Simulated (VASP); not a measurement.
# MgO (Periclase): GW quasiparticle gap

Wanted: how far GW moves the Kohn-Sham levels of MgO (Periclase). The cell is of the rock-salt type, one of the forms listed for this formula. The start is a cell from a database of measured crystal structures.

Method: PBE; plane waves and PAW (Mg_GW, O_GW), in the first sound run; inputs show where later runs differ, in VASP 6.6.1.

**What experiment says.**

For MgO, rocksalt (bulk crystal), “Electronic structure of alkaline earth and post-transition metal oxides” (2009, arxiv:0908.1581) quotes earlier work: band gap (literature experimental gap) 7.83 eV [Literature value based on experiment; other listed experimental values range from 7.7 to …].

The database entry behind the starting cell differs from later determinations by our own check (about 0.1 % long), so it need not match the best structure at ambient conditions.

**1. The structure**

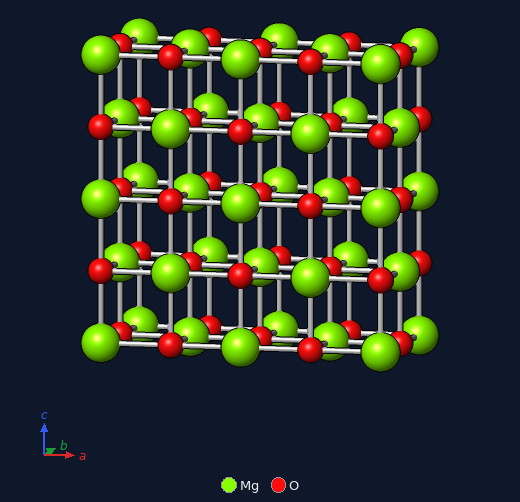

The cell as given, slightly off an axis (magnesium green, oxygen red). 2×1×2 cells are drawn. This picture shows the conventional cell, with its axes. Some periodic images of atoms are drawn too.

**2. Ground state**

The orbitals come from a self-consistent PBE run with a tight EDIFF and a narrow smearing. KPOINTS_OPT adds the bands along a path, which shows whether the mesh holds the band edges.

File INCAR:

```
SYSTEM = MgO
PREC = Accurate
ENCUT = 440
EDIFF = 1E-08
NELM = 100
ISMEAR = 0
SIGMA = 0.01
LREAL = .FALSE.
ALGO = Normal
GGA = PE
NBANDS = 10
LORBIT = 11
LWAVE = .TRUE.
LCHARG = .FALSE.
KPAR = 8
```

File POSCAR:

```
MgO
1.0
    0.0000000000      2.1085000000      2.1085000000
    2.1085000000      0.0000000000      2.1085000000
    2.1085000000      2.1085000000      0.0000000000
Mg O
1 1
Direct
    0.0000000000      0.0000000000      0.0000000000
    0.5000000000      0.5000000000      0.5000000000
```

File KPOINTS:

```
Automatic mesh
0
Gamma
4 4 4
0 0 0
```

File KPOINTS_OPT:

```
Line mode
12
Line-mode
Reciprocal
  0.00000000   0.00000000   0.00000000 GAMMA
  0.50000000   0.00000000   0.50000000 X

  0.50000000   0.00000000   0.50000000 X
  0.50000000   0.25000000   0.75000000 W

  0.50000000   0.25000000   0.75000000 W
  0.37500000   0.37500000   0.75000000 K

  0.37500000   0.37500000   0.75000000 K
  0.00000000   0.00000000   0.00000000 GAMMA

  0.00000000   0.00000000   0.00000000 GAMMA
  0.50000000   0.50000000   0.50000000 L

  0.50000000   0.50000000   0.50000000 L
  0.62500000   0.25000000   0.62500000 U

  0.62500000   0.25000000   0.62500000 U
  0.50000000   0.25000000   0.75000000 W

  0.50000000   0.25000000   0.75000000 W
  0.50000000   0.50000000   0.50000000 L

  0.50000000   0.50000000   0.50000000 L
  0.37500000   0.37500000   0.75000000 K

  0.62500000   0.25000000   0.62500000 U
  0.50000000   0.00000000   0.50000000 X
```

Potentials, in the order of the species: Mg_GW and O_GW (PBE family, release 64).

Launch:

```console
$ mpirun -np 8 vasp_std
```

What it wrote:

```text
[banner, memory and clock lines left out]
running    8 mpi-ranks, on    1 nodes
 distrk:  each k-point on    1 cores,    8 groups
 distr:  one band on    1 cores,    1 groups

 POSCAR found type information on POSCAR MgO
 POSCAR found :  2 types and       2 ions
|                                                                             |
|           W    W    AA    RRRRR   N    N  II  N    N   GGGG   !!!           |
|           W    W   A  A   R    R  NN   N  II  NN   N  G    G  !!!           |
|           W    W  A    A  R    R  N N  N  II  N N  N  G       !!!           |
|           W WW W  AAAAAA  RRRRR   N  N N  II  N  N N  G  GGG   !            |
|           WW  WW  A    A  R   R   N   NN  II  N   NN  G    G                |
|           W    W  A    A  R    R  N    N  II  N    N   GGGG   !!!           |
|                                                                             |
|     For optimal performance we recommend to set                             |
|       NCORE = 2 up to number-of-cores-per-socket                            |
|     NCORE specifies how many cores store one orbital (NPAR=cpu/NCORE).      |
|     This setting can greatly improve the performance of VASP for DFT.       |
|     The default, NCORE=1 might be grossly inefficient on modern             |
|     multi-core architectures or massively parallel machines. Do your        |
|     Unfortunately you need to use the default for GW and RPA                |
|     calculations (for HF NCORE is supported but not extensively tested      |
|     yet).                                                                   |
|                                                                             |

 LDA part: xc-table for (Slater+PW92), standard interpolation
 POSCAR, INCAR and KPOINTS ok, starting setup
 FFT: planning ... GRIDC
 FFT: planning ... GRID_SOFT
 FFT: planning ... GRID
 WAVECAR not read
 entering main loop
       N       E                     dE             d eps       ncg     rms          rms(c)
DAV:   1     0.380786457651E+02    0.38079E+02   -0.47079E+03   160   0.674E+02
DAV:   2    -0.118403672487E+02   -0.49919E+02   -0.48010E+02   174   0.218E+02
DAV:   3    -0.134628319952E+02   -0.16225E+01   -0.16193E+01   224   0.359E+01
DAV:   4    -0.134715810965E+02   -0.87491E-02   -0.87478E-02   190   0.290E+00
DAV:   5    -0.134716836547E+02   -0.10256E-03   -0.10253E-03   194   0.294E-01    0.713E+00
DAV:   6    -0.119303609803E+02    0.15413E+01   -0.89720E+00   230   0.280E+01    0.233E+00
DAV:   7    -0.119128419095E+02    0.17519E-01   -0.50324E-02   182   0.318E+00    0.136E+00
DAV:   8    -0.119058767898E+02    0.69651E-02   -0.28699E-02   182   0.296E+00    0.168E-01
DAV:   9    -0.119058500052E+02    0.26785E-04   -0.25607E-03   236   0.603E-01    0.833E-02
DAV:  10    -0.119058637008E+02   -0.13696E-04   -0.52562E-04   174   0.263E-01    0.716E-03
DAV:  11    -0.119058639267E+02   -0.22590E-06   -0.54376E-06   196   0.251E-02    0.321E-03
DAV:  12    -0.119058638922E+02    0.34537E-07   -0.34462E-07   182   0.648E-03    0.149E-03
DAV:  13    -0.119058638232E+02    0.68929E-07   -0.18156E-07   208   0.480E-03    0.747E-05
DAV:  14    -0.119058637984E+02    0.24848E-07   -0.90205E-10   114   0.393E-04    0.151E-05
DAV:  15    -0.119058637929E+02    0.54517E-08   -0.13524E-10   104   0.184E-04
   1 F= -.11905864E+02 E0= -.11905864E+02  d E =-.592685E-76
 Start KPOINTS_OPT (optional k-point list driver)
k-point batch [1-8\120]
       N       E                     dE             ncg
DAV:   1     0.312454837012E+03   -0.29526E+03      160
DAV:   2    -0.863316820462E+02   -0.39879E+03      178
DAV:   3    -0.103930062506E+03   -0.17598E+02      228
DAV:   4    -0.103991880868E+03   -0.61818E-01      184
DAV:   5    -0.103992377800E+03   -0.49693E-03      202
DAV:   6    -0.103992385020E+03   -0.72195E-05      192
DAV:   7    -0.103992385113E+03   -0.92684E-07      218
DAV:   8    -0.103992385114E+03   -0.10350E-08      200
[...]
k-point batch [113-120\120]
       N       E                     dE             ncg
DAV:   1     0.129839011548E+03   -0.27168E+04      184
DAV:   2    -0.149583054431E+03   -0.27942E+03      176
DAV:   3    -0.158534018635E+03   -0.89510E+01      202
DAV:   4    -0.158582437153E+03   -0.48419E-01      224
DAV:   5    -0.158582620420E+03   -0.18327E-03      208
DAV:   6    -0.158582621219E+03   -0.79855E-06      232
DAV:   7    -0.158582621219E+03   -0.53376E-09      212
 writing wavefunctions
```

Elapsed: 4.4 s, on 8 MPI ranks of AMD EPYC 7R43, shared host; peak memory 0.7 GiB.

The logs omit lines about the potential files and the build; timing stands in the text.

Parts of OUTCAR (step 2):

```text
ion  position               nearest neighbor table
   1  0.000  0.000  0.000-   2 2.11   2 2.11   2 2.11   2 2.11   2 2.11   2 2.11
   2  0.500  0.500  0.500-   1 2.11   1 2.11   1 2.11   1 2.11   1 2.11   1 2.11

  LATTYP: Found a face centered cubic cell.
 ALAT       =     4.2170000000

 Subroutine GETGRP returns: Found 48 space group operations
 (whereof 48 operations were pure point group operations)

The static configuration has the point symmetry O_h .

 Found      8 irreducible k-points:

   k-points           NKPTS =      8   k-points in BZ     NKDIM =      8   number of bands    NBANDS=     10

   dimension x,y,z NGX =    20 NGY =   20 NGZ =   20
   dimension x,y,z NGXF=    40 NGYF=   40 NGZF=   40

   ENCUT  =  440.0 eV  32.34 Ry    5.69 a.u.   5.10  5.10  5.10*2*pi/ulx,y,z

   NELECT =       8.0000    total number of electrons

 k-points in reciprocal lattice and weights: Automatic mesh
   0.00000000  0.00000000  0.00000000       0.016
   0.25000000  0.00000000  0.00000000       0.125
   0.50000000  0.00000000  0.00000000       0.062
   0.25000000  0.25000000  0.00000000       0.094
   0.50000000  0.25000000  0.00000000       0.375
  -0.25000000  0.25000000  0.00000000       0.188
   0.50000000  0.50000000  0.00000000       0.047
  -0.25000000  0.50000000  0.25000000       0.094

 average (electrostatic) potential at core
       1 -35.0804       2 -69.6042

 E-fermi :   3.3024

 k-point     1 :       0.0000    0.0000    0.0000
  band No.  band energies     occupation
      1     -14.0781      2.00000
      2       3.1730      2.00000
      3       3.1730      2.00000
      4       3.1730      2.00000
      5       7.8564      0.00000
      6      18.9482      0.00000
      7      18.9482      0.00000
      8      18.9482      0.00000
      9      22.8558      0.00000
    ...

 k-point     2 :       0.2500    0.0000    0.0000
  band No.  band energies     occupation
      1     -13.4931      2.00000
      2       0.5198      2.00000
      3       2.8373      2.00000
      4       2.8373      2.00000
      5      10.2219      0.00000
      6      15.7187      0.00000
      7      19.7684      0.00000
      8      19.7684      0.00000
      9      23.2214      0.00000
    ...

 k-point     3 :       0.5000    0.0000    0.0000
  band No.  band energies     occupation
      1     -12.8016      2.00000
      2      -1.4337      2.00000
      3       2.5262      2.00000
      4       2.5262      2.00000
      5      11.0395      0.00000
      6      15.7336      0.00000
      7      19.3904      0.00000
      8      19.3904      0.00000
      9      23.9698      0.00000
    ...

  Total       -0.0307449     -0.0307449     -0.0307449      0.0000000      0.0000000      0.0000000
  in kB       -2.6274438     -2.6274438     -2.6274438      0.0000000      0.0000000      0.0000000
  external PRESSURE =      -2.6274438 kB  Pullay stress =       0.0000000 kB

  energy-cutoff  :      440.00
  volume of cell :       18.75
      direct lattice vectors                 reciprocal lattice vectors
     0.000000000  2.108500000  2.108500000    -0.237135404  0.237135404  0.237135404
     2.108500000  0.000000000  2.108500000     0.237135404 -0.237135404  0.237135404
     2.108500000  2.108500000  0.000000000     0.237135404  0.237135404 -0.237135404

 POSITION                                       TOTAL-FORCE (eV/Angst)
 -----------------------------------------------------------------------------------
      0.00000      0.00000      0.00000         0.000000     -0.000000      0.000000
      2.10850      2.10850      2.10850        -0.000000      0.000000      0.000000
 -----------------------------------------------------------------------------------
    total drift:                                0.000000      0.000000      0.000000

  FREE ENERGIE OF THE ION-ELECTRON SYSTEM (eV)
  ---------------------------------------------------
  free  energy   TOTEN  =       -11.9058637929 eV

  energy  without entropy=      -11.9058637929  energy(sigma->0) =      -11.90586379

 total charge
# of ion       s       p       d       tot
------------------------------------------
    1        0.145   0.178   0.079   0.402
    2        1.520   3.519   0.000   5.039
--------------------------------------------------
tot          1.665   3.697   0.079   5.441

[... 3 further parts left out ...]
```

This step gave:

- free energy (TOTEN): -11.91 eV
- Fermi energy: 3.302 eV
- pressure: -0.2627 GPa
- least gap on mesh and path: 4.683 eV
- least direct gap on mesh and path: 4.683 eV

The highest empty bands on the path are converged less tightly, to about 0.1 eV. The electronic bands at the labelled points (eV, zero at the valence-band top; v1 is the highest filled band, c1 the lowest empty one):

| point | v3 | v2 | v1 | c1 | c2 |
| --- | --- | --- | --- | --- | --- |
| Γ | 0.00 | 0.00 | 0.00 | 4.68 | 15.78 |
| X | -4.07 | -1.34 | -1.34 | 9.11 | 9.91 |
| W | -2.95 | -2.95 | -1.76 | 11.62 | 11.62 |
| K | -3.48 | -2.70 | -1.14 | 10.07 | 11.72 |
| Γ | 0.00 | 0.00 | 0.00 | 4.68 | 15.78 |
| L | -4.61 | -0.65 | -0.65 | 7.87 | 12.56 |
| U | -3.48 | -2.70 | -1.14 | 10.07 | 11.72 |
| W | -2.95 | -2.95 | -1.76 | 11.62 | 11.62 |
| L | -4.61 | -0.65 | -0.65 | 7.87 | 12.56 |
| K | -3.48 | -2.70 | -1.14 | 10.07 | 11.72 |
| jump to U | -3.48 | -2.70 | -1.14 | 10.07 | 11.72 |
| X | -4.07 | -1.34 | -1.34 | 9.11 | 9.91 |

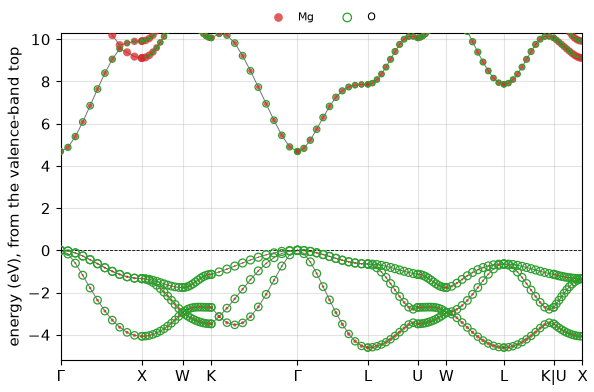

Electronic bands along the path; dots are coloured as in the legend, and their area grows with the weight.

The cell has a gap of 4.68 eV on mesh and path.

**3. Empty bands, functional PBE**

ALGO = Exact makes the empty bands from the converged ground state in one step. LOPTICS writes the k-derivatives of the orbitals (WAVEDER), which give the long-wavelength limit of the screening.

File INCAR:

```
SYSTEM = MgO
PREC = Accurate
ENCUT = 440
ISMEAR = 0
SIGMA = 0.01
LREAL = .FALSE.
GGA = PE
NBANDS = 128
ALGO = Exact
NELM = 1
LWAVE = .TRUE.
LCHARG = .FALSE.
LOPTICS = .TRUE.
NEDOS = 1000
CSHIFT = 0.1
```

POSCAR is that of step 2.

KPOINTS is that of step 2.

Launch:

```console
$ mpirun -np 8 vasp_std
```

What it wrote:

```text
[banner, memory and clock lines left out]
running    8 mpi-ranks, on    1 nodes
 distrk:  each k-point on    8 cores,    1 groups
 distr:  one band on    1 cores,    8 groups

 POSCAR found type information on POSCAR MgO
 POSCAR found :  2 types and       2 ions
 [... a notice as in an earlier step ...]

 LDA part: xc-table for (Slater+PW92), standard interpolation
 found WAVECAR, reading the header
  number of bands has changed, file:    10 present:   128
  trying to continue reading WAVECAR, but it might fail
 POSCAR, INCAR and KPOINTS ok, starting setup
 FFT: planning ... GRIDC
 FFT: planning ... GRID_SOFT
 FFT: planning ... GRID
 reading WAVECAR
 random initialization beyond band           10
 the WAVECAR file was read successfully
 initial charge from wavefunction
 entering main loop
       N       E                     dE             d eps       ncg     rms          rms(c)
DIA:   1    -0.119058637916E+02   -0.11906E+02    0.00000E+00     0   0.000E+00
   1 F= -.11905864E+02 E0= -.11905864E+02  d E =-.763609E-52
 writing wavefunctions
 optical routines
 imaginary and real dielectric function
 recalculating local potential from charge density
 direction            1
 direction            2
 direction            3
```

The job ended after 2 s (8 MPI ranks; peak memory 0.63 GiB).

Parts of OUTCAR (step 3):

```text
The static configuration has the point symmetry O_h .

 Found      8 irreducible k-points:

   k-points           NKPTS =      8   k-points in BZ     NKDIM =      8   number of bands    NBANDS=    128

   NELECT =       8.0000    total number of electrons

 E-fermi :   3.2788

 k-point     2 :       0.2500    0.0000    0.0000
  band No.  band energies     occupation
      1     -13.4931      2.00000
      2       0.5199      2.00000
      3       2.8373      2.00000
      4       2.8373      2.00000
      5      10.2219      0.00000
      6      15.7187      0.00000
      7      19.7684      0.00000
      8      19.7684      0.00000
      9      23.2214      0.00000
    ...

  Total       -0.0308319     -0.0308319     -0.0308319     -0.0000000      0.0000000     -0.0000000
  in kB       -2.6348762     -2.6348762     -2.6348762     -0.0000000      0.0000000     -0.0000000
  external PRESSURE =      -2.6348762 kB  Pullay stress =       0.0000000 kB

 POSITION                                       TOTAL-FORCE (eV/Angst)
 -----------------------------------------------------------------------------------
      0.00000      0.00000      0.00000         0.000000      0.000000      0.000000
      2.10850      2.10850      2.10850        -0.000000     -0.000000     -0.000000
 -----------------------------------------------------------------------------------
    total drift:                                0.000000      0.000000      0.000000

  FREE ENERGIE OF THE ION-ELECTRON SYSTEM (eV)
  ---------------------------------------------------
  free  energy   TOTEN  =       -11.9058637916 eV

  energy  without entropy=      -11.9058637916  energy(sigma->0) =      -11.90586379

 plasma frequency squared (from intraband transitions) (eV^2)
  --------------------------------------------------------------------------------------
       0.000       0.000       0.000
       0.000       0.000       0.000
       0.000       0.000       0.000

[... 13 parts as in an earlier step ...]
```

WAVECAR now holds 128 bands for 8 electrons. Its independent-particle dielectric tensor has xx, yy, zz = 3.4, 3.4, 3.4 on this mesh, which isn't tested for convergence in mesh or bands and lacks local fields.

(Continued in part 2 of 5.)

[Lines on the potential files, build, host, timing and source positions are cut from VASP's logs without a mark.]

[Logs are printed without paths, hosts, clocks, repeated set-up lines and the standing remarks that a program may print on its own settings, such as how far it seeks lower states.]

[Hosts, paths, dates, database ids (printed as entryN), source tags and the programs' standing remarks are cut or masked in the printed files.]

[Pressures printed for these runs are not shown converged in the cutoff: they can be off by several GPa and have the wrong sign.]

[In band tables of VASP the shares of atoms and orbitals are scaled to a sum of 1 inside the atoms' spheres.]
